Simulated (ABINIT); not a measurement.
# K2Te (Fm-3m): Bethe-Salpeter spectra with ABINIT, part 2 of 3

Aim: the absorption spectrum of K2Te (Fm-3m) with electron-hole interaction, and what each part of the kernel does.

ABINIT 10.8.3; LDA and many-body steps on it, plane waves. Known limits of the many-body steps: not at the basis limit; exchange with frozen shells missing; no spin-orbit coupling; coarse k mesh; bindings not settled in the k mesh.

So far. Step 5 (Excitons): The lowest state lies at 2.878 eV, 0.670 eV under the direct gap. Step 6 (Triplet (no exchange term)): The lowest triplet lies at 2.802 eV; without spin-orbit coupling triplets are dark, so no spectrum is read.

The database entry behind the starting cell differs from later determinations by our own check (0.1 to 0.3 % short, probably kX units), so it need not match the best structure at ambient conditions.

## Step 7: Beyond Tamm-Dancoff

Level of this step: Bethe-Salpeter equation on LDA with a scissors shift, plane waves, norm-conserving pseudopotentials (ABINIT).

The input, run.abi:

```
acell 3*1.0 Angstrom
rprim 
  -0.000000000000 4.076000000000 4.076000000000
  4.076000000000 -0.000000000000 4.076000000000
  4.076000000000 4.076000000000 -0.000000000000
ntypat 2
znucl 19 52
natom 3
typat 1 1 2
xred 
  0.250000000000 0.250000000000 0.250000000000
  0.750000000000 0.750000000000 0.750000000000
  0.000000000000 0.000000000000 0.000000000000
pp_dirpath "pseudos"
pseudos "K.upf, Te.upf"
ecut 34
ngkpt 2 2 2
nshiftk 1
shiftk 0 0 0
kptopt 1
chksymbreak 0
istwfk *1
occopt 1
irdwfk 1
optdriver 99
bs_calctype 1
mbpt_sciss 1.529 eV
bs_loband 15
nband 21
bs_exchange_term 1
bs_coulomb_term 11
bs_coupling 1
bs_algorithm 1
bs_freq_mesh 0 8 0.05 eV
zcut 0.15 eV
ecuteps 3.6
ecutwfn 17
inclvkb 2
irdscr 1
indata_prefix "in"
outdata_prefix "out"
tmpdata_prefix "tmp"
```

Started as:

```sh
> OMP_NUM_THREADS=1 mpirun -n 4 abinit run.abi > log
```

Numbers of over 12 decimals in the logs are rounded to 6 here.

Log:

```text
.Version 10.8.3 of ABINIT. v10.8.2 released Aug 2026.

 Symmetries : space group Fm -3 m (#225); Bravais cF (face-center cubic)
[... echo of the input left out ...]
== DATASET  1 ==================================================================
-   mpi_nproc: 4, omp_nthreads: 1 (-1 if OMP is not activated)

--- !DatasetInfo
iteration_state: {dtset: 1, }
dimensions: {natom: 3, nkpt: 3, mband: 21, nsppol: 1, nspinor: 1, nspden: 1, mpw: 3119, }
cutoff_energies: {ecut:  17.0, pawecutdg:  -1.0, }
electrons: {nelect:   3.40000000E+01, charge:   0.00000000E+00, occopt:   1.00000000E+00, tsmear:   1.00000000E-02, }

 Exciton: Calculation of dielectric properties by solving the Bethe-Salpeter equation
 in frequency domain and reciprocal space on a transitions basis set.
 Based on a program developed by L. Reining, V. Olevano, F. Sottile,
 S. Albrecht, and G. Onida. Incorporated in ABINIT by M. Giantomassi.

.Using double precision arithmetic ; gwpc =  8

[... cell and pseudopotentials left out ...]
--------------------------------------------------------------------------------

 ==== K-mesh for the wavefunctions ====
 Number of points in the irreducible wedge :     3
[... list of points left out ...]
 Together with 48 symmetry operations and time-reversal symmetry
 yields     8 points in the full Brillouin Zone.

 ==== Q-mesh for the screening function ====
 Number of points in the irreducible wedge :     3
[... list of points left out ...]
 Together with 48 symmetry operations and time-reversal symmetry
 yields     8 points in the full Brillouin Zone.

 vcoul_init : cutoff-mode = AUXILIARY_FUNCTION
 q-points for optical limit:   1
     1)      0.000010    0.000020    0.000030
 setmesh: FFT mesh size selected  =    30x   30x   30
[...]
q = (  1.415541  0.000000  0.000000) [r.l.u.]
 q = (  0.000000  1.415541  0.000000) [r.l.u.]
 q = (  0.000000  0.000000  1.415541) [r.l.u.]
 q = (  0.000000  1.225895  1.225895) [r.l.u.]
 q = (  1.225895  0.000000  1.225895) [r.l.u.]
 q = (  1.225895  1.225895  0.000000) [r.l.u.]
 Number of electrons calculated from density =   33.8849; Expected =   34.0000
 average of density, n =  0.037075
 r_s =    1.8604
 omega_plasma =   18.5735 [eV]

. Writing resonant excitonic Hamiltonian on file out_BSR; file size=   0.00 [Gb].
. Writing coupling excitonic Hamiltonian on file out_BSC; file size=   0.00 [Gb].
. Direct diagonalization of the full excitonic Hamiltonian, Matrix size= 192
. Using LAPACK sequential version to solve FHv = ev with H positive definite.
 First excitonic eigenvalue:    2.89 [eV].
 Last  excitonic eigenvalue:    8.57 [eV].

 GW  direct gap       3.55  0.00 [eV]
 EXC direct gap       2.89  0.00 [eV]
 EXC binding energy   0.66  0.00 [eV]

 Excitonic eigenvalues up to the GW energy gap [eV]
 97 (  2.89  0.00)
 98 (  2.89  0.00)
 99 (  2.89  0.00)

 Macroscopic dielectric function:
 omega [eV] <KS_RPA_nlf>  <GW_RPA_nlf>  <BSE>
   0.0000   5.3966   0.0000   3.8747   0.0000   4.2786  -0.0000
   0.0500   5.3982   0.0097   3.8751   0.0022   4.2793   0.0041
   0.1000   5.4030   0.0194   3.8762   0.0044   4.2813   0.0083
[...]
0.4000   5.5010   0.0824   3.8985   0.0181   4.3231   0.0343
   0.4500   5.5298   0.0944   3.9049   0.0205   4.3352   0.0389

 Writing KS-RPA macroscopic dielectric function without local fields to file: out_RPA_NLF_MDF
 Writing GW-RPA macroscopic dielectric function without local fields to file: out_GW_NLF_MDF
 Writing EXC Macroscopic dielectric function to file: out_EXC_MDF

== END DATASET(S) ==============================================================
================================================================================

 -outvars: echo values of variables after computation  --------
           etotal      0.0000000000E+00
            nband          21
             nkpt           3
          spgroup         225
 [... the other variables as echoed above ...]

 Calculation completed.
```

Numbers from this step:

- direct gap of the transition levels: 3.549 eV
- transitions in the window: 96
- lowest state: 2.89 eV
- binding of the lowest state below the direct gap: 0.6585 eV
- Coulomb term of one mesh cell: 0.7712 eV

The binding is 0.85 times the screened Coulomb term of one mesh cell (0.77 eV), so it is not shown settled.

The lowest state lies at 2.890 eV, 0.659 eV under the direct gap.

The ε₂ has structure finer than the step of the table below, so its rows give means over 0.5 eV, whole bins alone (the curve runs from 0 to 7.95 eV). Peaks (eV: height): BSE 2.90: 17.3, 4.80: 8.70, 5.65: 6.47; no electron-hole interaction 3.55: 13.7, 5.30: 15, 6.40: 6.97; Kohn-Sham, no shift 2.00: 13.4, 3.80: 15.2, 4.85: 6.85.

Mean over the three Cartesian directions of q; broadening 0.15 eV; transition window only. Limits: finite bands, cutoff and mesh; exchange with frozen shells missing; no spin-orbit coupling; coarse k mesh; exciton not shown settled in the k mesh. ε₂ against photon energy; means over each step:

```tsv
photon energy (eV)	BSE	no electron-hole interaction	Kohn-Sham, no shift
0.5	0.0443	0.0231	0.110
1.0	0.105	0.0510	0.325
1.5	0.221	0.0918	1.36
2.0	0.560	0.166	8.47
2.5	3.22	0.349	2.08
3.0	10.1	1.24	2.93
3.5	1.67	8.40	5.34
4.0	2.32	2.28	10.1
4.5	4.61	2.91	4.04
5.0	6.71	4.71	4.18
5.5	4.51	10.5	1.13
6.0	2.20	4.19	0.512
6.5	0.902	4.37	0.677
7.0	0.469	1.16	0.171
7.5	0.605	0.541	0.0868
```

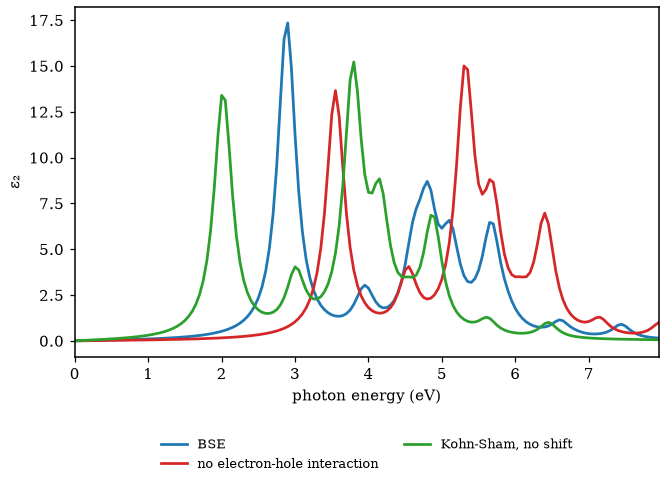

ε₂, plotted against photon energy.

## Step 8: Model screening

Changes to run.abi since step 7:

```diff
@@ -28,8 +28,8 @@
 bs_loband 15
-nband 21
+nband 26
 bs_exchange_term 1
-bs_coulomb_term 11
-bs_coupling 1
-bs_algorithm 1
-bs_freq_mesh 0 8 0.05 eV
+bs_coulomb_term 21
+bs_coupling 0
+bs_algorithm 2
+bs_freq_mesh 0 10 0.1 eV
 zcut 0.15 eV
@@ -38,3 +38,6 @@
 inclvkb 2
-irdscr 1
+mdf_epsinf 5.16
+irdden 1
+bs_haydock_niter 300
+bs_haydock_tol -0.02 0
 indata_prefix "in"
```

Log:

```text
.Version 10.8.3 of ABINIT. v10.8.2 released Aug 2026.

 Symmetries : space group Fm -3 m (#225); Bravais cF (face-center cubic)
[... echo of the input left out ...]
== DATASET  1 ==================================================================
-   mpi_nproc: 4, omp_nthreads: 1 (-1 if OMP is not activated)

--- !DatasetInfo
iteration_state: {dtset: 1, }
dimensions: {natom: 3, nkpt: 3, mband: 26, nsppol: 1, nspinor: 1, nspden: 1, mpw: 3119, }
cutoff_energies: {ecut:  17.0, pawecutdg:  -1.0, }
[...]
0.1000   5.9114   0.0197   4.2927   0.0046   4.6743   0.0075
   0.2000   5.9308   0.0399   4.2973   0.0093   4.6818   0.0151
[...]
0.8000   6.3740   0.2071   4.3928   0.0399   4.8402   0.0679
   0.9000   6.5221   0.2532   4.4212   0.0459   4.8886   0.0791

== END DATASET(S) ==============================================================
================================================================================

 -outvars: echo values of variables after computation  --------
           etotal      0.0000000000E+00
            nband          26
             nkpt           3
          spgroup         225
 [... the other variables as echoed above ...]

 Calculation completed.
```

Numbers from this step:

```yaml
direct_gap_of_the_transition_levels: 3.549 eV
transitions_in_the_window: 216
coulomb_term_of_one_mesh_cell: 0.7712 eV
```

## Step 9: Empty states on the mesh, 4×4×4 mesh, 32 bands

This step: DFT, LDA, plane waves, norm-conserving pseudopotentials.

The input, run.abi:

```
acell 3*1.0 Angstrom
rprim 
  -0.000000000000 4.076000000000 4.076000000000
  4.076000000000 -0.000000000000 4.076000000000
  4.076000000000 4.076000000000 -0.000000000000
ntypat 2
znucl 19 52
natom 3
typat 1 1 2
xred 
  0.250000000000 0.250000000000 0.250000000000
  0.750000000000 0.750000000000 0.750000000000
  0.000000000000 0.000000000000 0.000000000000
pp_dirpath "pseudos"
pseudos "K.upf, Te.upf"
ecut 34
ngkpt 4 4 4
nshiftk 1
shiftk 0.11 0.21 0.31
kptopt 3
chksymbreak 0
iscf -2
irdden 1
istwfk *1
nband 32
nbdbuf 4
tolwfr 1e-09
nstep 60
prtvol 0
indata_prefix "in"
outdata_prefix "out"
tmpdata_prefix "tmp"
```

Log:

```text
.Version 10.8.3 of ABINIT. v10.8.2 released Aug 2026.

 Symmetries : space group Fm -3 m (#225); Bravais cF (face-center cubic)
[... echo of the input left out ...]
== DATASET  1 ==================================================================
-   mpi_nproc: 4, omp_nthreads: 1 (-1 if OMP is not activated)

--- !DatasetInfo
iteration_state: {dtset: 1, }
dimensions: {natom: 3, nkpt: 64, mband: 32, nsppol: 1, nspinor: 1, nspden: 1, mpw: 8675, }
cutoff_energies: {ecut:  34.0, pawecutdg:  -1.0, }
[...]
0.02887    0.10681    0.20838    0.20981    0.26199    0.26566    0.26643    0.27959
   0.28257    0.28441    0.35439    0.35557    0.35628    0.39593    0.39714    0.40213
 prteigrs : prtvol=0 or 1, do not print more k-points.

== END DATASET(S) ==============================================================
================================================================================

 -outvars: echo values of variables after computation  --------
            nband          32
             nkpt          64
          spgroup         225
 [... the other variables as echoed above ...]

 Calculation completed.
```

Numbers from this step:

```
gap                                                           : 2.065 eV
k of the valence top                                          : -0.4725, 0.0525, 0.0775
k of the conduction bottom                                    : 0.0275, 0.0525, 0.0775
least direct gap                                              : 2.121 eV
k points computed                                             : 64
lowest point of the top converged band, above the valence top : 8.409 eV
```

On this mesh the gap is 2.065 eV.

## Step 10: Denser, shifted k mesh (4×4×4)

This step: Bethe-Salpeter equation on LDA with a scissors shift, plane waves, norm-conserving pseudopotentials.

Changes to run.abi since step 9:

```diff
@@ -21,10 +21,23 @@
 chksymbreak 0
-iscf -2
+istwfk *1
+occopt 1
+irdwfk 1
+optdriver 99
+bs_calctype 1
+mbpt_sciss 1.529 eV
+bs_loband 15
+nband 26
+bs_exchange_term 1
+bs_coulomb_term 21
+bs_coupling 0
+bs_algorithm 2
+bs_freq_mesh 0 10 0.1 eV
+zcut 0.15 eV
+ecuteps 3
+ecutwfn 17
+inclvkb 2
+mdf_epsinf 5.16
 irdden 1
-istwfk *1
-nband 32
-nbdbuf 4
-tolwfr 1e-09
-nstep 60
-prtvol 0
+bs_haydock_niter 300
+bs_haydock_tol -0.02 0
 indata_prefix "in"
```

Log:

```text
.Version 10.8.3 of ABINIT. v10.8.2 released Aug 2026.

 Symmetries : space group Fm -3 m (#225); Bravais cF (face-center cubic)
[... echo of the input left out ...]
== DATASET  1 ==================================================================
-   mpi_nproc: 4, omp_nthreads: 1 (-1 if OMP is not activated)

--- !DatasetInfo
iteration_state: {dtset: 1, }
dimensions: {natom: 3, nkpt: 64, mband: 26, nsppol: 1, nspinor: 1, nspden: 1, mpw: 3075, }
cutoff_energies: {ecut:  17.0, pawecutdg:  -1.0, }
[...]
0.1000   3.7951   0.0055   3.0499   0.0019   3.1847   0.0025
   0.2000   3.8006   0.0112   3.0518   0.0038   3.1872   0.0051
[...]
0.8000   3.9181   0.0507   3.0905   0.0159   3.2394   0.0217
   0.9000   3.9543   0.0593   3.1018   0.0181   3.2548   0.0248

== END DATASET(S) ==============================================================
================================================================================

 -outvars: echo values of variables after computation  --------
           etotal      0.0000000000E+00
            nband          26
             nkpt          64
          spgroup         225
 [... the other variables as echoed above ...]

 Calculation completed.
```

This step gave:

```
direct gap of the transition levels : 3.649 eV
transitions in the window           : 1728
Coulomb term of one mesh cell       : 0.3856 eV
```

## Step 11: Empty states on the mesh, 4×4×4 mesh, 32 bands

This step: DFT, LDA, plane waves, norm-conserving pseudopotentials.

Changes to run.abi since step 10:

```diff
@@ -21,23 +21,10 @@
 chksymbreak 0
+iscf -2
+irdden 1
 istwfk *1
-occopt 1
-irdwfk 1
-optdriver 99
-bs_calctype 1
-mbpt_sciss 1.529 eV
-bs_loband 15
-nband 26
-bs_exchange_term 1
-bs_coulomb_term 21
-bs_coupling 0
-bs_algorithm 2
-bs_freq_mesh 0 10 0.1 eV
-zcut 0.15 eV
-ecuteps 3
-ecutwfn 17
-inclvkb 2
-mdf_epsinf 5.16
-irdden 1
-bs_haydock_niter 300
-bs_haydock_tol -0.02 0
+nband 32
+nbdbuf 4
+tolwfr 1e-09
+nstep 60
+prtvol 0
 indata_prefix "in"
```

Log:

```text
.Version 10.8.3 of ABINIT. v10.8.2 released Aug 2026.

 Symmetries : space group Fm -3 m (#225); Bravais cF (face-center cubic)
[... echo of the input left out ...]
== DATASET  1 ==================================================================
-   mpi_nproc: 4, omp_nthreads: 1 (-1 if OMP is not activated)

--- !DatasetInfo
iteration_state: {dtset: 1, }
dimensions: {natom: 3, nkpt: 64, mband: 32, nsppol: 1, nspinor: 1, nspden: 1, mpw: 8675, }
cutoff_energies: {ecut:  34.0, pawecutdg:  -1.0, }
[...]
0.02887    0.10681    0.20838    0.20981    0.26199    0.26566    0.26643    0.27959
   0.28257    0.28441    0.35439    0.35557    0.35628    0.39593    0.39714    0.40213
 prteigrs : prtvol=0 or 1, do not print more k-points.

== END DATASET(S) ==============================================================
================================================================================

 -outvars: echo values of variables after computation  --------
            nband          32
             nkpt          64
          spgroup         225
 [... the other variables as echoed above ...]

 Calculation completed.
```

This step gave:

| Quantity | Value |
| --- | --- |
| gap | 2.065 eV |
| k of the valence top | -0.4725, 0.0525, 0.0775 |
| k of the conduction bottom | 0.0275, 0.0525, 0.0775 |
| least direct gap | 2.121 eV |
| k points computed | 64 |
| lowest point of the top converged band, above the valence top | 8.409 eV |

On this mesh the gap is 2.065 eV.

## Step 12: Denser, shifted k mesh (4×4×4)

This step: Bethe-Salpeter equation on LDA with a scissors shift, plane waves, norm-conserving pseudopotentials.

Changes to run.abi since step 11:

```diff
@@ -21,10 +21,23 @@
 chksymbreak 0
-iscf -2
+istwfk *1
+occopt 1
+irdwfk 1
+optdriver 99
+bs_calctype 1
+mbpt_sciss 1.529 eV
+bs_loband 15
+nband 26
+bs_exchange_term 1
+bs_coulomb_term 21
+bs_coupling 0
+bs_algorithm 2
+bs_freq_mesh 0 10 0.1 eV
+zcut 0.15 eV
+ecuteps 3
+ecutwfn 17
+inclvkb 2
+mdf_epsinf 5.16
 irdden 1
-istwfk *1
-nband 32
-nbdbuf 4
-tolwfr 1e-09
-nstep 60
-prtvol 0
+bs_haydock_niter 300
+bs_haydock_tol -0.02 0
 indata_prefix "in"
```

Log:

```text
.Version 10.8.3 of ABINIT. v10.8.2 released Aug 2026.

 Symmetries : space group Fm -3 m (#225); Bravais cF (face-center cubic)
[... echo of the input left out ...]
== DATASET  1 ==================================================================
-   mpi_nproc: 4, omp_nthreads: 1 (-1 if OMP is not activated)

--- !DatasetInfo
iteration_state: {dtset: 1, }
dimensions: {natom: 3, nkpt: 64, mband: 26, nsppol: 1, nspinor: 1, nspden: 1, mpw: 3075, }
cutoff_energies: {ecut:  17.0, pawecutdg:  -1.0, }
[...]
0.1000   3.7951   0.0055   3.0499   0.0019   3.1847   0.0025
   0.2000   3.8006   0.0112   3.0518   0.0038   3.1872   0.0051
[...]
0.8000   3.9181   0.0507   3.0905   0.0159   3.2394   0.0217
   0.9000   3.9543   0.0593   3.1018   0.0181   3.2548   0.0248

== END DATASET(S) ==============================================================
================================================================================

 -outvars: echo values of variables after computation  --------
           etotal      0.0000000000E+00
            nband          26
             nkpt          64
          spgroup         225
 [... the other variables as echoed above ...]

 Calculation completed.
```

Numbers from this step:

| Quantity | Value |
| --- | --- |
| direct gap of the transition levels | 3.649 eV |
| transitions in the window | 1728 |
| Coulomb term of one mesh cell | 0.3856 eV |

The ε₂ has structure finer than the step of the table below, so its rows give means over 0.5 eV, whole bins alone (the curve runs from 0 to 10 eV). Peaks (eV: height): BSE 3.30: 2.06, 4.20: 3.93, 4.90: 3.75, 5.50: 4.96, 9.00: 3.70; no electron-hole interaction 5.30: 4.99, 6.00: 6.34; Kohn-Sham, no shift 3.80: 5.06, 4.50: 6.25.

Mean over the three Cartesian directions of q; broadening 0.15 eV; transition window only. Limits: finite bands, cutoff and mesh; exchange with frozen shells missing; no spin-orbit coupling; exciton not shown settled in the k mesh. Table of ε₂ by photon energy; means over each step:

```tsv
photon energy (eV)	BSE	no electron-hole interaction	Kohn-Sham, no shift
0.5	0.0131	0.00968	0.0295
1.0	0.0284	0.0206	0.0706
1.5	0.0496	0.0342	0.167
2.0	0.0857	0.0538	0.771
2.5	0.174	0.0875	1.04
3.0	0.786	0.172	2.83
3.5	1.52	0.739	3.97
4.0	3.33	1.01	4.51
4.5	3.12	2.73	5.56
5.0	3.34	3.91	5.15
5.5	4.37	4.52	3.84
6.0	3.77	5.55	2.26
6.5	3.30	5.16	2.45
7.0	2.27	3.96	2.20
7.5	2.61	2.29	1.84
8.0	2.80	2.46	1.24
8.5	2.70	2.21	0.274
9.0	3.06	1.85	0.113
9.5	0.817	1.33	0.0682
```

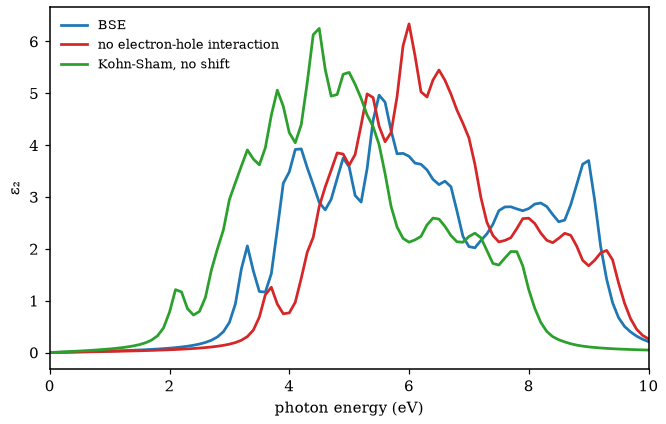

ε₂ against photon energy.

(Continued in part 3 of 3.)

[Paths, hosts, dates, memory and timing lines, banners, echoed tables and standing remarks are left out of the program output.]

[Logs are printed without paths, hosts, clocks, repeated set-up lines and the standing remarks that a program may print on its own settings, such as how far it seeks lower states.]

[Runs of the session that timed out or met a known fault of the program may be left out.]

[Hosts, paths, dates, database ids (printed as entryN), source tags and the programs' standing remarks are cut or masked in the printed files.]

[G0W0 gaps are taken among the corrected bands and points alone; a level outside them can change the order at an edge.]

[Where the unnamed code stands beside ABINIT at settings called matched, ABINIT's density can come from a denser mesh and the files from another edition; pairs whose starting gaps differed by over 0.03 eV were left out, so agreement reads better than it is.]
